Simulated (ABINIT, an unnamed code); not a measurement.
# AlAs (F-43m): third-order response

Wanted: vibrational spectra of AlAs (F-43m) from linear and non-linear response.

Method: DFT LDA, scalar-relativistic, plane waves, PseudoDojo norm-conserving pseudopotentials, in ABINIT 10.8.3.

## 1. The starting structure

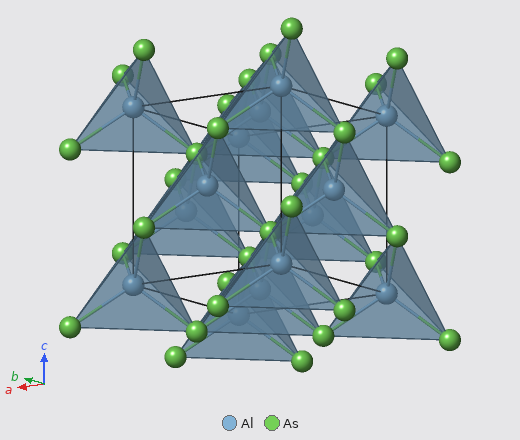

The starting structure, seen from a free direction (aluminium light blue, arsenic green). This picture shows the conventional cell, with its axes. Some periodic images of atoms are drawn too.

## 2. Relaxing the cell and atoms

Frequencies change by per cents with a per cent of volume, so the structure is first brought to rest at this level of theory.

The starting cell comes from a relaxation made beforehand in the unnamed code (LDA, PseudoDojo NC).

Contents of relax.abi:

```
# relaxation
ionmov 2
optcell 2
ecutsm 0.5
dilatmx 1.08
ntime 40
tolmxf 1.0d-05
tolvrs 1.0d-14
prtwf 0
prtden 0
chksymtnons 0

# basis, mesh and filling
ecut 34.0
ngkpt 8 8 8
nshiftk 1
shiftk 0.0 0.0 0.0
istwfk *1
occopt 1
nband 9
nstep 100
diemac 9.0
prtebands 0
prtgsr 0

# cell and atoms
acell 3*1.0 Angstrom
rprim 
    0.0 2.811962448 2.811962448
    2.811962448 0.0 2.811962448
    2.811962448 2.811962448 0.0
ntypat 2
znucl 13 33
natom 2
typat 1 2
xred 
    0.0 0.0 0.0
    0.25 0.25 0.25
pp_dirpath "./pseudo"
pseudos "Al.upf, As.upf"
```

Started as:

```console
OMP_NUM_THREADS=1 mpirun -n 8 abinit relax.abi > relax.log
```

Numbers of over 12 decimals in the logs are rounded to 6 here.

relax.abo, the main output file:

```text
[banners, grids, parts of the stress and lines that vanish by symmetry left out]
- input  file    -> relax.abi
- output file    -> relax.abo
- root for input  files -> relaxi
[...]
Symmetries : space group F-4 3 m (#216); Bravais cF (face-center cubic)
[...]
mpw =        3600          nfft =       91125          nkpt =          29
[...]
== DATASET  1 ==================================================================
[...]
cutoff_energies: {ecut:  34.0, pawecutdg:  -1.0, }
[...]
ETOT  1  -103.77235063930    -1.038E+02 1.397E+00 2.558E+03
 ETOT  2  -107.65177615797    -3.879E+00 9.003E-02 5.748E+03
 ETOT  3  -108.22317277271    -5.714E-01 1.811E-01 1.153E+03
 ETOT  4  -108.34299617542    -1.198E-01 1.069E-03 1.744E+02
 ETOT  5  -108.36180335988    -1.881E-02 2.134E-04 1.435E+01
[...]
At SCF step   14       vres2   =  3.94E-15 < tolvrs=  1.00E-14 =>converged.
[...]
sigma(1 1)= -1.99397228E-06  sigma(3 2)=  0.00000000E+00
  sigma(2 2)= -1.99397228E-06  sigma(3 1)=  0.00000000E+00
  sigma(3 3)= -1.99397228E-06  sigma(2 1)=  0.00000000E+00
[...]
convergence: {deltae: -2.089E-12, res2:  3.938E-15, residm:  7.640E-18, diffor: null, }
etotal    :  -1.08363498E+02
[...]
ETOT  1  -108.36349719956    -1.084E+02 1.149E-09 1.444E-02
[...]
At SCF step    9       vres2   =  2.83E-16 < tolvrs=  1.00E-14 =>converged.
[...]
sigma(1 1)= -1.67314424E-06  sigma(3 2)=  0.00000000E+00
  sigma(2 2)= -1.67314424E-06  sigma(3 1)=  0.00000000E+00
  sigma(3 3)= -1.67314424E-06  sigma(2 1)=  0.00000000E+00
[...]
convergence: {deltae: -2.956E-12, res2:  2.826E-16, residm:  1.650E-20, diffor: null, }
etotal    :  -1.08363499E+02
[...]
ETOT  1  -108.36346078957    -1.084E+02 3.694E-09 3.939E-01
[...]
At SCF step    9       vres2   =  7.15E-15 < tolvrs=  1.00E-14 =>converged.
[...]
sigma(1 1)= -1.49386130E-07  sigma(3 2)=  0.00000000E+00
  sigma(2 2)= -1.49386130E-07  sigma(3 1)=  0.00000000E+00
  sigma(3 3)= -1.49386130E-07  sigma(2 1)=  0.00000000E+00
[...]
convergence: {deltae: -6.551E-12, res2:  7.146E-15, residm:  3.858E-19, diffor: null, }
etotal    :  -1.08363499E+02
[...]
ETOT  1  -108.36349845682    -1.084E+02 8.484E-10 3.791E-03
[...]
At SCF step    8       vres2   =  3.40E-15 < tolvrs=  1.00E-14 =>converged.
[...]
sigma(1 1)= -1.62179725E-07  sigma(3 2)=  0.00000000E+00
  sigma(2 2)= -1.62179725E-07  sigma(3 1)=  0.00000000E+00
  sigma(3 3)= -1.62179725E-07  sigma(2 1)=  0.00000000E+00
[...]
convergence: {deltae:  6.679E-12, res2:  3.398E-15, residm:  1.476E-19, diffor: null, }
etotal    :  -1.08363499E+02
[...]
ETOT  1  -108.36343989812    -1.084E+02 3.243E-05 6.072E-01
[...]
At SCF step   10       vres2   =  1.08E-16 < tolvrs=  1.00E-14 =>converged.
[...]
sigma(1 1)= -1.90404333E-06  sigma(3 2)=  0.00000000E+00
  sigma(2 2)= -1.90404333E-06  sigma(3 1)=  0.00000000E+00
  sigma(3 3)= -1.90404333E-06  sigma(2 1)=  0.00000000E+00
[...]
convergence: {deltae:  5.343E-12, res2:  1.078E-16, residm:  1.560E-20, diffor: null, }
etotal    :  -1.08363499E+02
[...]
ETOT  1  -108.36342861203    -1.084E+02 4.385E-09 7.272E-01
[...]
At SCF step   10       vres2   =  1.40E-16 < tolvrs=  1.00E-14 =>converged.
[...]
sigma(1 1)= -1.19136569E-07  sigma(3 2)=  0.00000000E+00
  sigma(2 2)= -1.19136569E-07  sigma(3 1)=  0.00000000E+00
  sigma(3 3)= -1.19136569E-07  sigma(2 1)=  0.00000000E+00
[...]
convergence: {deltae:  6.267E-12, res2:  1.396E-16, residm:  1.510E-20, diffor: null, }
etotal    :  -1.08363499E+02
[...]
ETOT  1  -108.36349851655    -1.084E+02 2.897E-10 3.245E-03
[...]
ETOT  7  -108.36349883005    -3.908E-12 3.241E-18 5.783E-13
 ETOT  8  -108.36349883006    -5.485E-12 1.253E-19 2.835E-15
 At SCF step    8       vres2   =  2.84E-15 < tolvrs=  1.00E-14 =>converged.
[...]
sigma(1 1)= -4.21901692E-08  sigma(3 2)=  0.00000000E+00
  sigma(2 2)= -4.21901692E-08  sigma(3 1)=  0.00000000E+00
  sigma(3 3)= -4.21901692E-08  sigma(2 1)=  0.00000000E+00
[...]
convergence: {deltae: -5.485E-12, res2:  2.835E-15, residm:  1.253E-19, diffor: null, }
etotal    :  -1.08363499E+02
[...]
At Broyd/MD step   7, gradients are converged :
[...]
sigma(1 1)= -4.21901692E-08  sigma(3 2)=  0.00000000E+00
  sigma(2 2)= -4.21901692E-08  sigma(3 1)=  0.00000000E+00
  sigma(3 3)= -4.21901692E-08  sigma(2 1)=  0.00000000E+00
[...]
- sigma(1 1)= -1.24127763E-03  sigma(3 2)=  0.00000000E+00
- sigma(2 2)= -1.24127763E-03  sigma(3 1)=  0.00000000E+00
- sigma(3 3)= -1.24127763E-03  sigma(2 1)=  0.00000000E+00
[...]
fcart     -0.0000000000E+00 -0.0000000000E+00 -0.0000000000E+00
           strten     -4.2190169195E-08 -4.2190169198E-08 -4.2190169194E-08
================================================================================

[key lines of the parts left out:]
pressure_GPa:   1.2413E-03
Total energy (etotal) [Ha]= -1.08363498830057E+02
```

It took 34 s on 8 MPI ranks of Arm Neoverse V2, shared host; 4.5 min of CPU time.

Little changed from the start: no atom moved by 0.005 Å and no cell edge by 0.1 %.

This step gave:

| Item | Value |
| --- | --- |
| volume per atom | 22.27 Å³ |
| pressure | 0.001241 GPa |

## 3. Ground state

The response is built on these wavefunctions, so the potential is converged far more tightly than an energy would need.

Contents of gs.abi:

```
# ground state
tolvrs 1.0d-16
prtden 1
prtwf 1

# basis, mesh and filling
ecut 34.0
ngkpt 8 8 8
nshiftk 1
shiftk 0.0 0.0 0.0
istwfk *1
occopt 1
nband 9
nstep 100
diemac 9.0
prtebands 0
prtgsr 0

# cell and atoms
acell 3*1.0 Angstrom
rprim 
    0.0 2.813276539 2.813276539
    2.813276539 0.0 2.813276539
    2.813276539 2.813276539 0.0
ntypat 2
znucl 13 33
natom 2
typat 1 2
xred 
    0.0 0.0 0.0
    0.25 0.25 0.25
pp_dirpath "./pseudo"
pseudos "Al.upf, As.upf"
```

Started as:

```console
OMP_NUM_THREADS=1 mpirun -n 8 abinit gs.abi > gs.log
```

gs.abo, the main output file:

```text
[banners, grids, parts of the stress and lines that vanish by symmetry left out]
- input  file    -> gs.abi
- output file    -> gs.abo
- root for input  files -> gsi
[...]
Symmetries : space group F-4 3 m (#216); Bravais cF (face-center cubic)
[...]
mpw =        2874          nfft =       64000          nkpt =          29
[...]
== DATASET  1 ==================================================================
[...]
cutoff_energies: {ecut:  34.0, pawecutdg:  -1.0, }
[...]
ETOT  1  -103.75065662898    -1.038E+02 1.483E+00 1.823E+03
 ETOT  2  -107.63533397998    -3.885E+00 1.501E-01 4.176E+03
 ETOT  3  -108.22428113108    -5.889E-01 5.407E-03 8.289E+02
 ETOT  4  -108.34241404430    -1.181E-01 3.051E-04 1.336E+02
 ETOT  5  -108.36346092344    -2.105E-02 2.152E-04 6.991E+00
[...]
ETOT 14  -108.36466500273     6.295E-12 4.141E-18 7.804E-16
 ETOT 15  -108.36466500273    -1.705E-13 6.408E-19 7.370E-18
 At SCF step   15       vres2   =  7.37E-18 < tolvrs=  1.00E-16 =>converged.
[...]
sigma(1 1)=  3.58327793E-04  sigma(3 2)=  0.00000000E+00
  sigma(2 2)=  3.58327793E-04  sigma(3 1)=  0.00000000E+00
  sigma(3 3)=  3.58327793E-04  sigma(2 1)=  0.00000000E+00
[...]
convergence: {deltae: -1.705E-13, res2:  7.370E-18, residm:  6.408E-19, diffor: null, }
etotal    :  -1.08364665E+02
[...]
sigma(1 1)=  3.58327793E-04  sigma(3 2)=  0.00000000E+00
  sigma(2 2)=  3.58327793E-04  sigma(3 1)=  0.00000000E+00
  sigma(3 3)=  3.58327793E-04  sigma(2 1)=  0.00000000E+00
[...]
- sigma(1 1)=  1.05423676E+01  sigma(3 2)=  0.00000000E+00
- sigma(2 2)=  1.05423676E+01  sigma(3 1)=  0.00000000E+00
- sigma(3 3)=  1.05423676E+01  sigma(2 1)=  0.00000000E+00
[...]
fcart     -1.9784627523E-31 -1.9784627523E-31  5.9353882570E-31
           strten      3.5832779276E-04  3.5832779276E-04  3.5832779276E-04
================================================================================

[key lines of the parts left out:]
pressure_GPa:  -1.0542E+01
```

It took 6.5 s on 8 MPI ranks; 50 s of CPU time.

Numbers from this step:

```
pressure : -10.54 GPa
```

The cell stands at -11 GPa: the relaxation ran with a smoothed cutoff, and the difference is a stress of the finite basis. A stress of this size shows a cutoff too low for these files.

## 4. Empty bands

Empty bands on the ground state's density check that the gap assumed so far is there in this cell.

Contents of gap.abi:

```
# empty bands on the ground state's density
iscf -2
getden_filepath "gso_DEN"
tolwfr 1.0d-12
nbdbuf 2
prtwf 0

# basis, mesh and filling
ecut 34.0
ngkpt 8 8 8
nshiftk 1
shiftk 0.0 0.0 0.0
istwfk *1
occopt 1
nband 13
nstep 100
diemac 9.0
prtebands 0
prtgsr 0

# cell and atoms
acell 3*1.0 Angstrom
rprim 
    0.0 2.813276539 2.813276539
    2.813276539 0.0 2.813276539
    2.813276539 2.813276539 0.0
ntypat 2
znucl 13 33
natom 2
typat 1 2
xred 
    0.0 0.0 0.0
    0.25 0.25 0.25
pp_dirpath "./pseudo"
pseudos "Al.upf, As.upf"
```

Started as:

```console
OMP_NUM_THREADS=1 mpirun -n 8 abinit gap.abi > gap.log
```

gap.abo, the main output file:

```text
[banners, grids, parts of the stress and lines that vanish by symmetry left out]
- input  file    -> gap.abi
- output file    -> gap.abo
- root for input  files -> gapi
[...]
Symmetries : space group F-4 3 m (#216); Bravais cF (face-center cubic)
[...]
mpw =        2874          nfft =       64000          nkpt =          29
[...]
== DATASET  1 ==================================================================
[...]
cutoff_energies: {ecut:  34.0, pawecutdg:  -1.0, }
[...]
-outvars: echo values of variables after computation
            acell      1.8897261259E+00  1.8897261259E+00  1.8897261259E+00 Bohr
================================================================================
```

Run time: 4.5 s. Hardware: 8 MPI ranks.

This step gave:

```yaml
gap_on_the_k_mesh: 1.326 eV
```

In this cell the gap on the mesh is 1.3 eV, indirect (smallest direct 2.0 eV), so fixed occupations hold.

## 5. Zone-centre response

The derivative of the wavefunctions by k comes first, since the response to a field is built on it; then the field and the displacements that symmetry doesn't supply are solved at q = 0. By the 2n+1 theorem the first-order wavefunctions also give third derivatives: Raman tensors and the non-linear susceptibility.

It reads the wavefunctions written in step 3.

Contents of dfpt_gamma.abi:

```
ndtset 3

# common to the responses
getwfk_filepath "gso_WFK"
kptopt 2
nqpt 1
qpt 0.0 0.0 0.0
asr 0
chneut 0

# d/dk
rfelfd1 2
rfdir1 1 1 1
iscf1 -3
tolwfr1 1.0d-20

# displacements, field
rfphon2 1
rfatpol2 1 2
rfdir2 1 1 1
rfelfd2 3
getddk2 1
tolvrs2 1.0d-10
prepanl2 1
prtden2 1

# third order
optdriver3 5
getden_filepath3 "gso_DEN"
get1den3 2
get1wf3 2
getddk3 1
d3e_pert1_elfd3 1
d3e_pert1_phon3 1
d3e_pert1_atpol3 1 2
d3e_pert1_dir3 1 1 1
d3e_pert2_elfd3 1
d3e_pert2_dir3 1 1 1
d3e_pert3_elfd3 1
d3e_pert3_dir3 1 1 1
usepead3 1
tolvrs3 1.0d-10

# basis, mesh and filling
ecut 34.0
ngkpt 8 8 8
nshiftk 1
shiftk 0.0 0.0 0.0
istwfk *1
occopt 1
nband 9
nstep 100
diemac 9.0
prtebands 0
prtgsr 0

# cell and atoms
acell 3*1.0 Angstrom
rprim 
    0.0 2.813276539 2.813276539
    2.813276539 0.0 2.813276539
    2.813276539 2.813276539 0.0
ntypat 2
znucl 13 33
natom 2
typat 1 2
xred 
    0.0 0.0 0.0
    0.25 0.25 0.25
pp_dirpath "./pseudo"
pseudos "Al.upf, As.upf"
```

Started as:

```console
OMP_NUM_THREADS=1 mpirun -n 8 abinit dfpt_gamma.abi > dfpt_gamma.log
```

dfpt_gamma.abo, the main output file:

```text
[banners, grids, parts of the stress and lines that vanish by symmetry left out]
- input  file    -> dfpt_gamma.abi
- output file    -> dfpt_gamma.abo
- root for input  files -> dfpt_gammai
[...]
DATASET    1 : space group F-4 3 m (#216); Bravais cF (face-center cubic)
[...]
nfft =       64000          nkpt =         260
[...]
DATASET    2 : space group F-4 3 m (#216); Bravais cF (face-center cubic)
[...]
nfft =       64000          nkpt =         260
[...]
DATASET    3 : space group F-4 3 m (#216); Bravais cF (face-center cubic)
[...]
mpw =        2874          nfft =       64000          nkpt =         260
[...]
== DATASET  1 ==================================================================
[...]
cutoff_energies: {ecut:  34.0, pawecutdg:  -1.0, }
[...]
- 33.00000  15.00000  180309                  znucl, zion, pspdat
[...]
Perturbation : derivative vs k along direction   1
[...]
-ETOT  1  -43.043673095046     -4.304E+01 4.797E-01 0.000E+00
 ETOT  2  -43.091885862802     -4.821E-02 2.234E-02 0.000E+00
 ETOT  3  -43.092196496699     -3.106E-04 1.541E-03 0.000E+00
 ETOT  4  -43.092203213742     -6.717E-06 5.306E-05 0.000E+00
 ETOT  5  -43.092203462802     -2.491E-07 3.755E-06 0.000E+00
[...]
At SCF step   17   max residual=  9.99E-21 < tolwfr=  1.00E-20 =>converged.
[...]
Perturbation : derivative vs k along direction   2
[...]
-ETOT  1  -43.043822853761     -4.304E+01 4.982E-01 0.000E+00
[...]
At SCF step   17   max residual=  9.99E-21 < tolwfr=  1.00E-20 =>converged.
[...]
Perturbation : derivative vs k along direction   3
[...]
-ETOT  1  -43.043673045418     -4.304E+01 4.797E-01 0.000E+00
[...]
At SCF step   17   max residual=  9.99E-21 < tolwfr=  1.00E-20 =>converged.
[...]
1        1       1.8586428800   -0.0000000000
     1        2       0.9293214400   -0.0000000000
     1        3       0.9293214400   -0.0000000000
     2        1       0.9293214400   -0.0000000000
     2        2       1.8586428800   -0.0000000000
     2        3       0.9293214400    0.0000000000
     3        1       0.9293214400   -0.0000000000
     3        2       0.9293214400    0.0000000000
     3        3       1.8586428800   -0.0000000000
[...]
== DATASET  2 ==================================================================
[...]
cutoff_energies: {ecut:  34.0, pawecutdg:  -1.0, }
[...]
Perturbation : displacement of atom   1   along direction   1
[...]
-ETOT  1   5.503347     -3.167E+01 2.715E-01 1.017E+02
[...]
At SCF step   10       vres2   =  1.97E-12 < tolvrs=  1.00E-10 =>converged.
[...]
Perturbation : displacement of atom   2   along direction   1
[...]
-ETOT  1   17.148843671802     -5.331E+04 4.346E+01 6.633E+02
[...]
At SCF step   11       vres2   =  2.55E-12 < tolvrs=  1.00E-10 =>converged.
[...]
Perturbation : homogeneous electric field along direction   1
[...]
-ETOT  1  -212.60875680820     -2.126E+02 4.432E+01 4.430E+04
[...]
At SCF step   11       vres2   =  8.39E-11 < tolvrs=  1.00E-10 =>converged.
[...]
Perturbation : homogeneous electric field along direction   2
[...]
-ETOT  1  -212.62091772175     -2.126E+02 4.693E+01 4.429E+04
[...]
At SCF step   11       vres2   =  3.23E-11 < tolvrs=  1.00E-10 =>converged.
[...]
Perturbation : homogeneous electric field along direction   3
[...]
-ETOT  1  -212.60873295060     -2.126E+02 4.432E+01 4.430E+04
[...]
ETOT 10  -224.56603948463     -2.359E-11 2.419E-10 4.203E-10
 ETOT 11  -224.56603948463     -1.791E-12 1.131E-11 5.020E-11
 At SCF step   11       vres2   =  5.02E-11 < tolvrs=  1.00E-10 =>converged.
[...]
Dielectric tensor, in cartesian coordinates,
[...]
1    4   1    4         9.9637896490        -0.0000000000
   1    4   2    4        -0.0000000000        -0.0000000000
   1    4   3    4        -0.0000000000        -0.0000000000
   2    4   1    4        -0.0000000000        -0.0000000000
   2    4   2    4         9.9637896490        -0.0000000000
   2    4   3    4        -0.0000000000        -0.0000000000
   3    4   1    4        -0.0000000000        -0.0000000000
   3    4   2    4        -0.0000000000        -0.0000000000
   3    4   3    4         9.9637896490        -0.0000000000
  Effective charges, in cartesian coordinates,
[...]
1    1   1    4         2.1161217013         0.0000000000
   2    1   1    4         0.0000000000         0.0000000000
   3    1   1    4        -0.0000000000         0.0000000000
   1    2   1    4        -2.1983439237         0.0000000000
   2    2   1    4         0.0000000000         0.0000000000
[...]
Effective charges, in cartesian coordinates,
[...]
2    4   1    2         0.0000000000         0.0000000000
   3    4   1    2         0.0000000000         0.0000000000
   1    4   2    2        -0.0000000000         0.0000000000
   2    4   2    2        -2.1983436093         0.0000000000
   3    4   2    2        -0.0000000000         0.0000000000
   1    4   3    2         0.0000000000         0.0000000000
   2    4   3    2         0.0000000000         0.0000000000
   3    4   3    2        -2.1983436093         0.0000000000
  Phonon wavevector (reduced coordinates) :  0.00000  0.00000  0.00000
 Phonon energies in Hartree :
[...]
Phonon frequencies in cm-1    :
-  1.438842E+00  1.438842E+00  1.438842E+00  3.584089E+02  3.584089E+02
-  3.584089E+02
  Phonon at Gamma, with non-analyticity in the
[...]
Phonon energies in Hartree :
[...]
Phonon frequencies in cm-1    :
-  1.438842E+00  1.438842E+00  2.863544E+00  3.584089E+02  3.584089E+02
-  3.924405E+02
  Phonon at Gamma, with non-analyticity in the
[...]
Phonon energies in Hartree :
[...]
Phonon frequencies in cm-1    :
-  1.438842E+00  1.438842E+00  2.863544E+00  3.584089E+02  3.584089E+02
-  3.924405E+02
  Phonon at Gamma, with non-analyticity in the
[...]
Phonon energies in Hartree :
[...]
Phonon frequencies in cm-1    :
-  1.438842E+00  1.438842E+00  2.863544E+00  3.584089E+02  3.584089E+02
-  3.924405E+02
[...]
== DATASET  3 ==================================================================
[...]
cutoff_energies: {ecut:  34.0, pawecutdg:  -1.0, }
[...]
j1 : displacement of atom   1 along direction   1
[...]
j1 : displacement of atom   2 along direction   1
[...]
j2 : displacement of atom   1 along direction   1
[...]
j2 : displacement of atom   2 along direction   1
[...]
j2 : displacement of atom   1 along direction   1
[...]
j2 : displacement of atom   2 along direction   1
[...]
1          1       -0.000000001        0.000000000        0.000000000
[...]
1          2        0.000000001       -0.000000001       -0.114644419
[...]
1          3       -0.000000001       -0.114644419       -0.000000001
[...]
2          1        0.000000001        0.000000000        0.000000000
[...]
2          2       -0.000000001        0.000000001        0.110726503
[...]
2          3        0.000000001        0.110726503        0.000000001
[...]
strten2     0.0000000000E+00  0.0000000000E+00  0.0000000000E+00
           strten3     0.0000000000E+00  0.0000000000E+00  0.0000000000E+00
================================================================================
```

The job ended after 4.1 min (8 MPI ranks; 32 min of CPU time).

Numbers from this step:

```
miss of the charge sum rule                                       : 0.08222 e
largest acoustic frequency at the zone centre before the sum rule : 1.44 cm⁻¹
highest optical zone-centre mode (no LO-TO term)                  : 358.4 cm⁻¹
lowest optical zone-centre mode                                   : 358.4 cm⁻¹
mean high-frequency dielectric constant                           : 9.964
largest Born charge in size (third of the trace)                  : 2.198 e
```

Born charge (rows field, columns displacement), before the sum rule (e), principal values of the symmetric part by kind of site:

```csv
atom,atoms with these values,low,middle,high,mean
Al1,1,2.12,2.12,2.12,2.12
As2,1,-2.20,-2.20,-2.20,-2.20
```

In full for Al1:

```
2.12 0.00 0.00
0.00 2.12 0.00
0.00 0.00 2.12
```

High-frequency dielectric tensor:

```
9.96 0.00 0.00
0.00 9.96 0.00
0.00 0.00 9.96
```

The acoustic modes at Γ come out as far as 1.4 cm⁻¹ from zero, where they should vanish, a small numerical error; the Born charges miss their sum rule by 0.082 e, too much: mesh or cutoff is short for the field response.

(Continued in part 2 of 3.)

[Host names and launcher messages were left out of these logs when they were recorded.]

[Logs are printed without paths, hosts, clocks, repeated set-up lines and the standing remarks that a program may print on its own settings, such as how far it seeks lower states.]

[Hosts, paths, dates, database ids (printed as entryN), source tags and the programs' standing remarks are cut or masked in the printed files.]
